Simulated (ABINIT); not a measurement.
# Ba2H3I (P-3m1): one start, several treatments of the self-energy, part 3 of 3

How much does the gap of Ba2H3I (P-3m1) depend on the approximation to the self-energy?

ABINIT 10.8.3.22 (patched build); LDA and many-body steps on it, plane waves. Known limits of the many-body steps: not at the basis limit; no spin-orbit coupling; coarse k mesh.

So far. Step 10 (One-shot Hartree-Fock): Against G0W0 in ABINIT (3×3×1 mesh, 124 bands, screening to 122.5 eV, Godby-Needs plasmon pole), the gap moves by +5.605 eV. Step 12 (G0W0, contour deformation): Against G0W0 in ABINIT (3×3×1 mesh, 124 bands, screening to 122.5 eV, Godby-Needs plasmon pole), the gap moves by −0.083 eV.

## (13) Screening, 3×3×1 mesh, 124 bands, screening to 122.5 eV

This step: RPA screening on LDA, plane waves, norm-conserving pseudopotentials.

Contents of run.abi:

```
acell 3*1.0 Angstrom
rprim 
  4.536403231722 0.000000000020 0.000000000000
  -2.268201615878 3.928640440471 0.000000000000
  0.000000000000 0.000000000000 8.119554120000
ntypat 3
znucl 56 1 53
natom 6
typat 1 1 2 2 2 3
xred 
  0.666666666667 0.333333333333 0.684719380000
  0.333333333333 0.666666666667 0.315280620000
  0.666666666667 0.333333333333 0.356100520000
  0.333333333333 0.666666666667 0.643899480000
  0.000000000000 0.000000000000 0.500000000000
  0.000000000000 0.000000000000 0.000000000000
pp_dirpath "pseudos"
pseudos "Ba.upf, H.upf, I.upf"
ecut 31
ngkpt 3 3 1
nshiftk 1
shiftk 0 0 0
kptopt 1
chksymbreak 0
istwfk *1
occopt 1
irdwfk 1
optdriver 3
nband 124
ecuteps 4.5
inclvkb 2
awtr 1
symchi 1
gwcalctyp 1
nfreqre 0
nfreqim 16
indata_prefix "in"
outdata_prefix "out"
tmpdata_prefix "tmp"
```

Launch:

```
abinit run.abi > log
```

Numbers of over 12 decimals in the logs are rounded to 6 here.

The log of the run:

```text
.Version 10.8.3.22 of ABINIT. v10.8.2 released Aug 2026.

 Symmetries : space group P-3 m 1 (#164); Bravais hP (primitive hexag.)
[... echo of the input left out ...]
== DATASET  1 ==================================================================
-   mpi_nproc: 1, omp_nthreads: -1 (-1 if OMP is not activated)

--- !DatasetInfo
iteration_state: {dtset: 1, }
dimensions: {natom: 6, nkpt: 3, mband: 124, nsppol: 1, nspinor: 1, nspden: 1, mpw: 8061, }
cutoff_energies: {ecut:  31.0, pawecutdg:  -1.0, }
[...]
No. of calculated frequencies >  15, stop printing
 For q-point:  0.000010 0.000020 0.000030
  dielectric constant =   4.9531
  dielectric constant without local fields =   5.6632

  Average fulfillment of the sum rule on Im[epsilon] for q-point    1 :     86.83  [%]
[... wings left out ...]
  q-point number  2        q = ( 0.333333, 0.000000, 0.000000) [r.l.u.]
--------------------------------------------------------------------------------
[... chi0 elements left out ...]
  [... further frequencies ...]

 No. of calculated frequencies >  15, stop printing
  Average fulfillment of the sum rule on Im[epsilon] for q-point    2 :     91.09  [%]

 [... 1 further q-points ...]
```

Run time: 2 min. Hardware: 1 MPI rank of Arm Neoverse V1, shared host; peak memory 0.4 GiB.

This step gave:

```
ε∞ with local fields, on this mesh, along the program's q direction : 4.953
the same without local fields                                       : 5.663
plasma frequency                                                    : 16.91 eV
plane waves in the screening matrix                                 : 429
```

## (14) G0W0, analytic continuation

This step: G0W0 on LDA, plane waves, norm-conserving pseudopotentials.

Edit run.abi of step 13 so:

```diff
@@ -27,11 +27,18 @@
 irdwfk 1
-optdriver 3
+optdriver 4
 nband 124
+gwcalctyp 1
+ecutsigx 31
+symsigma 1
+nkptgw 2
+kptgw 
+  0.0000000000 0.0000000000 0.0000000000
+  0.3333333333 0.3333333333 0.0000000000
+bdgw 
+  14 18
+  14 17
 ecuteps 4.5
-inclvkb 2
-awtr 1
-symchi 1
-gwcalctyp 1
-nfreqre 0
-nfreqim 16
+irdscr 1
+nomegasi 12
+omegasimax 25 eV
 indata_prefix "in"
```

Launch:

```
abinit run.abi > log
```

The log of the run:

```text
.Version 10.8.3.22 of ABINIT. v10.8.2 released Aug 2026.

 Symmetries : space group P-3 m 1 (#164); Bravais hP (primitive hexag.)
[... echo of the input left out ...]
== DATASET  1 ==================================================================
-   mpi_nproc: 1, omp_nthreads: -1 (-1 if OMP is not activated)

--- !DatasetInfo
iteration_state: {dtset: 1, }
dimensions: {natom: 6, nkpt: 3, mband: 124, nsppol: 1, nspinor: 1, nspden: 1, mpw: 8061, }
cutoff_energies: {ecut:  31.0, pawecutdg:  -1.0, }
[...]
Band     E0 <VxcDFT>   SigX SigC(E0)      Z dSigC/dE  Sig(E)    E-E0       E
[...]
17   1.154  -8.824  -4.202  -3.493   0.787  -0.270  -7.948   0.875   2.030
       17   0.000   0.000   0.000   0.010   0.007   0.012   0.018   0.018   0.018

== END DATASET(S) ==============================================================
================================================================================

 -outvars: echo values of variables after computation  --------
           etotal      0.0000000000E+00
            nband         124
             nkpt           3
          spgroup         164
 [... the other variables as echoed above ...]

 Calculation completed.
```

It took 45 s on 1 MPI rank; peak memory 0.54 GiB.

Numbers from this step:

```
G0W0 gap on the points computed              : 3.843 eV
starting gap on the mesh                     : 2.309 eV
k of the valence top                         : 0, 0, 0
k of the conduction bottom                   : 0.3333, 0.3333, 0
least direct G0W0 gap on the computed points : 3.958 eV
```

Against G0W0 in ABINIT (3×3×1 mesh, 124 bands, screening to 122.5 eV, Godby-Needs plasmon pole), the gap moves by −0.078 eV.

## (15) The runs together

Times are wall times on 1 MPI rank of Arm Neoverse V1, shared host, good to a factor of about two. A run's time includes the screening step that it read.

| run | mesh | bands | screening cutoff (eV) | DFT gap (eV) | gap on the mesh (eV) | direct (eV) | ε∞ used | time |
| --- | --- | --- | --- | --- | --- | --- | --- | --- |
| G0W0, Godby-Needs plasmon pole | 3×3×1 | 124 | 122.5 | 2.309 | 3.921 | 4.007 | 4.95 | 85 s |
| G0W0, Hybertsen-Louie plasmon pole | 3×3×1 | 124 | 122.5 | 2.309 | 4.024 | 4.083 | 4.95 | 83 s |
| G0W0, von der Linden-Horsch plasmon pole | 3×3×1 | 124 | 122.5 | 2.309 | 4.014 | 4.117 | 4.95 | 60 s |
| G0W0, Engel-Farid plasmon pole | 3×3×1 | 124 | 122.5 | 2.309 | 3.917 | 4.024 | 4.95 | 60 s |
| one-shot SEX | 3×3×1 | 124 | 122.5 | 2.309 | 3.115 | 3.115 | 4.95 | 51 s |
| one-shot COHSEX | 3×3×1 | 124 | 122.5 | 2.309 | 4.748 | 4.929 | 4.95 | 51 s |
| one-shot Hartree-Fock | 3×3×1 | - | - | 2.309 | 9.526 | 9.546 | - | 3.9 s |
| G0W0, contour deformation | 3×3×1 | 124 | 122.5 | 2.309 | 3.838 | 3.939 | 4.98 | 85 s |
| G0W0, analytic continuation | 3×3×1 | 124 | 122.5 | 2.309 | 3.843 | 3.958 | 4.95 | 2.7 min |

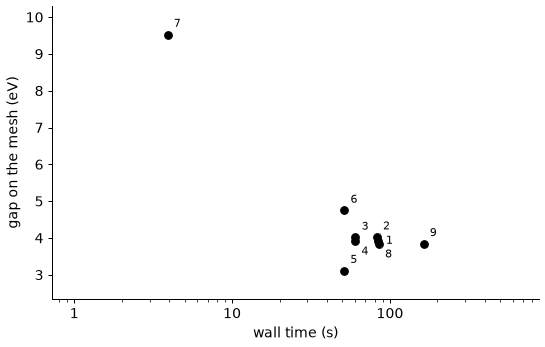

Result against wall time. Points are numbered: 1 G0W0, Godby-Needs plasmon ; 2 G0W0, Hybertsen-Louie plas; 3 G0W0, von der Linden-Horsc; 4 G0W0, Engel-Farid plasmon ; 5 one-shot SEX; 6 one-shot COHSEX; 7 one-shot Hartree-Fock; 8 G0W0, contour deformation; 9 G0W0, analytic continuatio.

## (16) Results

| Item | Value |
| --- | --- |
| G0W0, Godby-Needs plasmon pole | 3.921 eV |
| G0W0, Hybertsen-Louie plasmon pole | 4.024 eV |
| G0W0, von der Linden-Horsch plasmon pole | 4.014 eV |
| G0W0, Engel-Farid plasmon pole | 3.917 eV |
| one-shot SEX | 3.115 eV |
| one-shot COHSEX | 4.748 eV |
| one-shot Hartree-Fock | 9.526 eV |
| G0W0, contour deformation | 3.838 eV |
| G0W0, analytic continuation | 3.843 eV |
| known limits | not at the basis limit; no spin-orbit coupling; coarse k mesh |

What this shows: G0W0, Hybertsen-Louie plasmon pole: +0.103 eV against G0W0, Godby-Needs plasmon pole. G0W0, von der Linden-Horsch plasmon pole: +0.093 eV against G0W0, Godby-Needs plasmon pole. G0W0, Engel-Farid plasmon pole: −0.004 eV against G0W0, Godby-Needs plasmon pole. One-shot SEX: −0.806 eV against G0W0, Godby-Needs plasmon pole. One-shot COHSEX: +0.827 eV against G0W0, Godby-Needs plasmon pole. One-shot Hartree-Fock: +5.605 eV against G0W0, Godby-Needs plasmon pole. G0W0, contour deformation: −0.083 eV against G0W0, Godby-Needs plasmon pole. G0W0, analytic continuation: −0.078 eV against G0W0, Godby-Needs plasmon pole. Bare exchange alone opens the gap to 9.53 eV; against G0W0, correlation takes back 5.60 eV. Static COHSEX lies above G0W0: it lacks the factor Z and overstates the Coulomb hole of the filled states. Bands and cutoff are finite, so the gap is not at the basis limit. The miss can reach some tenths of an eV and take either sign; the mesh is an error of its own. In the G0W0 runs levels were corrected at 2 k points alone, so a gap called «on the mesh» is the least over those, and an edge elsewhere would be missed. The 3×3×1 mesh is coarse for this cell, which bears on the long-range parts of exchange and screening. The many-body steps are scalar-relativistic: spin-orbit coupling is not in them.

[Paths, hosts, dates, memory and timing lines, banners, echoed tables and standing remarks are left out of the program output.]

[Logs are printed without paths, hosts, clocks, repeated set-up lines and the standing remarks that a program may print on its own settings, such as how far it seeks lower states.]

[Runs of the session that timed out or met a known fault of the program may be left out.]

[Hosts, paths, dates, database ids (printed as entryN), source tags and the programs' standing remarks are cut or masked in the printed files.]

[G0W0 gaps are taken among the corrected bands and points alone; a level outside them can change the order at an edge.]

[Where the unnamed code stands beside ABINIT at settings called matched, ABINIT's density can come from a denser mesh and the files from another edition; pairs whose starting gaps differed by over 0.03 eV were left out, so agreement reads better than it is.]
